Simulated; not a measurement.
# YSe: energies, forces and stress near the listed structure

Aim: see how energy, forces, stress and gap of YSe answer to further strains and shifts, swapped elements, distortions that keep the symmetry, other functionals. Nothing is relaxed unless a step says so.

Program: an electronic-structure code. Level of theory: DFT PBE, scalar-relativistic, plane waves, PAW. These are calculated values, not measurements.

1 further run of the same task is left out (set aside as unsound or not needed).

### 1 Starting point

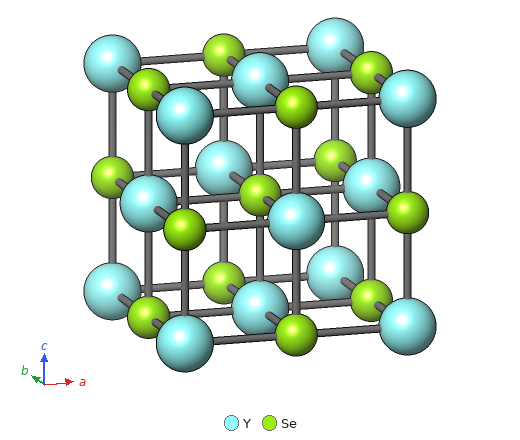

The starting structure, seen slightly off an axis (yttrium light teal, selenium green). Atoms on the faces are drawn again on the opposite ones. The cell drawn here is the conventional one.

As a file:

```xyz
2
Lattice="0.0000 2.8750 2.8750 2.8750 0.0000 2.8750 2.8750 2.8750 0.0000" Properties=species:S:1:pos:R:3 pbc="T T T"
Y     0.0000    0.0000    0.0000
Se    2.8750    2.8750    2.8750
```

The structure comes from the Crystallography Open Database.

### 2 Functional and cell changed: LDA

What differs from the listed cell: strain xx, yy, zz, yz, xz, xy = -0.8, -0.8, -0.8, +0.0, +0.0, +0.0 %.

input.yaml

```yaml
crystal:
  lattice:
    - [0.0, 2.85085, 2.85085]
    - [2.85085, 0.0, 2.85085]
    - [2.85085, 2.85085, 0.0]
  atoms:
    - { symbol: "Y", position: [0.0, 0.0, 0.0] }
    - { symbol: Se, position: [0.5, 0.5, 0.5] }
basis:
  ecutwfc: 420
kpoints:
  mp_grid: { grid: [12, 12, 12] }
hamiltonian:
  xc: lda
scf:
  occupations: { method: gaussian, width: 0.1 }
output:
  forces: true
  stress: true
  eigenvalues: true
```

The program printed, cut to the lines that bear on the results:

```text
Warning: RAYON_NUM_THREADS=1 ignored (pool sized by the plan → 1); use --threads N
[...]
Pseudopotentials: kind: paw
Pseudopotential: Y, paw, valence charge 11, recommended cutoff 420 eV (normal), Y.paw
Pseudopotential: Se, paw, valence charge 16, recommended cutoff 420 eV (normal), Se.paw
Functional definition: SPW92
[...]
Crystal: 2 atoms, lattice volume = 46.340 Å³
Basis set: ecut = 420 eV, 893 PW (Γ)
Bands: 18, of which v1, the nominal top of the filled ones, is band 14 counted from 1 (13 counted from 0)
Symmetry: 48 space group operations
Space group: Fm-3m (ITA 225), of the structure as read, at distance tolerance 3.6e-5 Å
k-points: 72 of 1728
[...]
SCF iter   1: F=—  HF=-9132.646883 eV  |F-HF|=—  |Δ(HF+E_count)|=         —  Δρ=5.17e-3  dr2=3.81e-3  ethr=1.77e-3  ⟨swp⟩=5.7  Hψ=5987  notcnv=0
[...]
SCF iter   6: F=-9132.645015 eV  HF=-9132.645015 eV  |F-HF|=1.07e-9  |Δ(HF+E_count)|=   3.67e-8  Δρ=3.85e-6  dr2=3.25e-9  ethr=3.70e-10  ⟨swp⟩=5.1  Hψ=4370  notcnv=0
[...]
SCF converged after 6 iterations
Free energy (F): -9132.645015 eV
[...]
E sigma→0 (E₀):  -9132.643726 eV
Entropy (-TS):   -0.002578 eV (-1.289 meV/atom)
Fermi energy:    12.766345 eV
[...]
--- Forces (eV/Å), atoms counted from 1 ---
  atom   1  Y     -0.00000000    -0.00000000    -0.00000000
  atom   2  Se     0.00000000    -0.00000000     0.00000000
[...]
--- Stress (GPa, compression-positive) ---
       -2.789860       0.000000       0.000000
        0.000000      -2.789860      -0.000000
       -0.000000      -0.000000      -2.789860
  P = ⅓ Tr σ = -2.7899 GPa (-27.899 kbar)
--- Band table (eV; the first three rows and the last of 72) ---
  k-point 0: bands = ["-36.3905", "-36.3905", "-36.3783", "-36.3783", "-36.3783", "-30.6829", "-10.6956", "-10.6956", "-10.6956", "-2.4690", "9.7904", "9.7904", "9.7904", "12.5250", "12.5250", "12.5250", "13.3262", "13.3262"]
[...]
```

It took 2.8 s on 1 thread of an x86-64 CPU, shared host; peak memory 0.41 GiB.

### 3 Another functional, on a distorted cell: r2SCAN

The change: strain xx, yy, zz, yz, xz, xy = +4.8, +4.8, +4.8, +0.0, +0.0, +0.0 %.

input.yaml

```yaml
crystal:
  lattice:
    - [0.0, 3.01268375, 3.01268375]
    - [3.01268375, 0.0, 3.01268375]
    - [3.01268375, 3.01268375, 0.0]
  atoms:
    - { symbol: "Y", position: [0.0, 0.0, 0.0] }
    - { symbol: Se, position: [0.5, 0.5, 0.5] }
basis:
  ecutwfc: 500
kpoints:
  mp_grid: { grid: [12, 12, 12] }
hamiltonian:
  xc: r2scan
scf:
  occupations: { method: gaussian, width: 0.1 }
output:
  forces: true
  stress: true
  eigenvalues: true
  populations: true
```

The program printed, cut to the lines that bear on the results:

```text
Warning: RAYON_NUM_THREADS=1 ignored (pool sized by the plan → 1); use --threads N
[...]
Pseudopotentials: kind: paw
Pseudopotential: Y, paw, valence charge 11, recommended cutoff 500 eV (meta_gga), Y.paw
Pseudopotential: Se, paw, valence charge 16, recommended cutoff 500 eV (meta_gga), Se.paw
Functional definition: r2SCAN
[...]
Crystal: 2 atoms, lattice volume = 54.688 Å³
Basis set: ecut = 500 eV, 1411 PW (Γ), exchange–correlation on 128×128×128 points (64 copies of the dense FFT grid, shifted against one another)
Bands: 18, of which v1, the nominal top of the filled ones, is band 14 counted from 1 (13 counted from 0)
Symmetry: 48 space group operations
Space group: Fm-3m (ITA 225), of the structure as read, at distance tolerance 3.8e-5 Å
k-points: 72 of 1728
[...]
SCF converged after 7 iterations
Free energy (F): -9341.687511 eV
[...]
E sigma→0 (E₀):  -9341.685440 eV
Entropy (-TS):   -0.004142 eV (-2.071 meV/atom)
Fermi energy:    11.133910 eV
[...]
--- Forces (eV/Å), atoms counted from 1 ---
  atom   1  Y     -0.00000000     0.00000000     0.00000000
  atom   2  Se     0.00000000    -0.00000000    -0.00000000
[...]
--- Stress (GPa, compression-positive) ---
       -8.467953       0.000000      -0.000000
        0.000000      -8.467953      -0.000000
       -0.000000      -0.000000      -8.467953
  P = ⅓ Tr σ = -8.4680 GPa (-84.680 kbar)
--- Band table (eV; the first three rows and the last of 72) ---
  k-point 0: bands = ["-38.9608", "-38.9608", "-38.9530", "-38.9530", "-38.9530", "-34.8157", "-14.0907", "-14.0907", "-14.0907", "-4.4296", "7.5784", "7.5784", "7.5784", "10.9712", "10.9712", "10.9712", "11.2805", "11.6352"]
[...]
--- Löwdin populations: 2 sites ---
  site symbol       q [e]
     0      Y     10.4746
     1     Se     16.4558
  spilling = 0.002579 (of n_electrons = 27.000000)
```

Wall time 11 s (1 thread of an x86-64 CPU, shared host); peak memory 0.57 GiB.

By site:

```tsv
atom	Löwdin electrons
Y1	10.47
Se2	16.46
```

### 4 A change within a subgroup

The change: strain xx, yy, zz, yz, xz, xy = +2.8, +2.8, +2.8, -4.0, -4.0, -4.0 %.

input.yaml

```yaml
crystal:
  lattice:
    - [-0.23, 2.8407875, 2.8407875]
    - [2.8407875, -0.23, 2.8407875]
    - [2.8407875, 2.8407875, -0.23]
  atoms:
    - { symbol: "Y", position: [0.0, 0.0, 0.0] }
    - { symbol: Se, position: [0.5, 0.5, 0.5] }
basis:
  ecutwfc: 420
kpoints:
  mp_grid: { grid: [12, 12, 12] }
hamiltonian:
  xc: pbe
scf:
  occupations: { method: gaussian, width: 0.1 }
output:
  forces: true
  stress: true
  eigenvalues: true
```

The program printed, cut to the lines that bear on the results:

```text
Warning: RAYON_NUM_THREADS=1 ignored (pool sized by the plan → 1); use --threads N
[...]
Pseudopotentials: kind: paw
Pseudopotential: Y, paw, valence charge 11, recommended cutoff 420 eV (normal), Y.paw
Pseudopotential: Se, paw, valence charge 16, recommended cutoff 420 eV (normal), Se.paw
Functional definition: PBE
[...]
Crystal: 2 atoms, lattice volume = 51.407 Å³
Basis set: ecut = 420 eV, 1001 PW (Γ), exchange–correlation on 54×54×54 points (8 copies of the dense FFT grid, shifted against one another)
Bands: 18, of which v1, the nominal top of the filled ones, is band 14 counted from 1 (13 counted from 0)
Symmetry: 12 space group operations
Space group: R-3m (ITA 166), of the structure as read, at distance tolerance 3.7e-5 Å
k-points: 189 of 1728
[...]
SCF iter   1: F=—  HF=-9321.206997 eV  |F-HF|=—  |Δ(HF+E_count)|=         —  Δρ=9.94e-4  dr2=2.67e-4  ethr=1.77e-3  ⟨swp⟩=5.9  Hψ=15289  notcnv=0
[...]
SCF iter   7: F=-9321.206160 eV  HF=-9321.206160 eV  |F-HF|=1.53e-8  |Δ(HF+E_count)|=   4.38e-8  Δρ=4.60e-6  dr2=1.91e-8  ethr=3.70e-10  ⟨swp⟩=4.8  Hψ=10889  notcnv=0
[...]
SCF converged after 7 iterations
Free energy (F): -9321.206160 eV
[...]
E sigma→0 (E₀):  -9321.203573 eV
Entropy (-TS):   -0.005172 eV (-2.586 meV/atom)
Fermi energy:    11.629671 eV
[...]
--- Forces (eV/Å), atoms counted from 1 ---
  atom   1  Y     -0.00000000     0.00000000    -0.00000000
  atom   2  Se    -0.00000000    -0.00000000     0.00000000
[...]
--- Stress (GPa, compression-positive) ---
       -4.580820       1.505844       1.505844
        1.505844      -4.580820       1.505844
        1.505844       1.505844      -4.580820
  P = ⅓ Tr σ = -4.5808 GPa (-45.808 kbar)
--- Band table (eV; the first three rows and the last of 189) ---
  k-point 0: bands = ["-37.2981", "-37.2981", "-37.2847", "-37.2847", "-37.2762", "-32.2778", "-12.2409", "-12.2409", "-12.1866", "-3.1955", "8.4937", "8.4937", "8.9966", "11.1691", "11.1691", "11.4823", "12.3072", "12.3072"]
[...]
```

It took 8.1 s on 1 thread of an x86-64 CPU, shared host; peak memory 0.49 GiB.

### 5 One element swapped, cell strained: Se → S, first probe

What differs from the listed cell: S takes all sites of Se, and lengths are scaled by 0.971 as a first guess of the size; strain xx, yy, zz, yz, xz, xy = -3.5, -3.5, -3.5, +0.0, +0.0, +0.0 %.

input.yaml

```yaml
crystal:
  lattice:
    - [0.0, 2.6933819839, 2.6933819839]
    - [2.6933819839, 0.0, 2.6933819839]
    - [2.6933819839, 2.6933819839, 0.0]
  atoms:
    - { symbol: "Y", position: [0.0, 0.0, 0.0] }
    - { symbol: S, position: [0.5, 0.5, 0.5] }
basis:
  ecutwfc: 420
kpoints:
  mp_grid: { grid: [6, 6, 6] }
hamiltonian:
  xc: pbe
scf:
  occupations: { method: gaussian, width: 0.1 }
output:
  forces: true
  stress: true
  eigenvalues: true
```

The program printed, cut to the lines that bear on the results:

```text
Warning: RAYON_NUM_THREADS=1 ignored (pool sized by the plan → 1); use --threads N
[...]
Pseudopotentials: kind: paw
Pseudopotential: Y, paw, valence charge 11, recommended cutoff 420 eV (normal), Y.paw
Pseudopotential: S, paw, valence charge 6, recommended cutoff 420 eV (normal), S.paw
Functional definition: PBE
[...]
Crystal: 2 atoms, lattice volume = 39.077 Å³
Basis set: ecut = 420 eV, 749 PW (Γ), exchange–correlation on 54×54×54 points (8 copies of the dense FFT grid, shifted against one another)
Bands: 13, of which v1, the nominal top of the filled ones, is band 9 counted from 1 (8 counted from 0)
Symmetry: 48 space group operations
Space group: Fm-3m (ITA 225), of the structure as read, at distance tolerance 3.4e-5 Å
k-points: 16 of 216
[...]
SCF iter   1: F=—  HF=-4754.742144 eV  |F-HF|=—  |Δ(HF+E_count)|=         —  Δρ=1.21e-3  dr2=7.65e-4  ethr=1.77e-3  ⟨swp⟩=5.6  Hψ=1174  notcnv=0
[...]
SCF iter   7: F=-4754.740140 eV  HF=-4754.740140 eV  |F-HF|=1.57e-8  |Δ(HF+E_count)|=   2.51e-7  Δρ=5.41e-6  dr2=1.99e-8  ethr=5.88e-10  ⟨swp⟩=3.7  Hψ=795  notcnv=0
[...]
SCF converged after 7 iterations
Free energy (F): -4754.740140 eV
[...]
E sigma→0 (E₀):  -4754.739289 eV
Entropy (-TS):   -0.001702 eV (-0.851 meV/atom)
Fermi energy:    13.327308 eV
[...]
--- Forces (eV/Å), atoms counted from 1 ---
  atom   1  Y     -0.00000000     0.00000000    -0.00000000
  atom   2  S      0.00000000    -0.00000000     0.00000000
[...]
--- Stress (GPa, compression-positive) ---
        8.667730       0.000000      -0.000000
        0.000000       8.667730      -0.000000
        0.000000      -0.000000       8.667730
  P = ⅓ Tr σ = 8.6677 GPa (86.677 kbar)
--- Band table (eV; the first three rows and the last of 16) ---
  k-point 0: bands = ["-29.9618", "-9.9055", "-9.9055", "-9.9055", "-2.0949", "9.8002", "9.8002", "9.8002", "12.9905", "12.9905", "12.9905", "13.8811", "13.8811"]
[...]
```

Wall time 0.64 s (1 thread of an x86-64 CPU, shared host); peak memory 0.33 GiB.

(Part 1 of 2 ends here.)
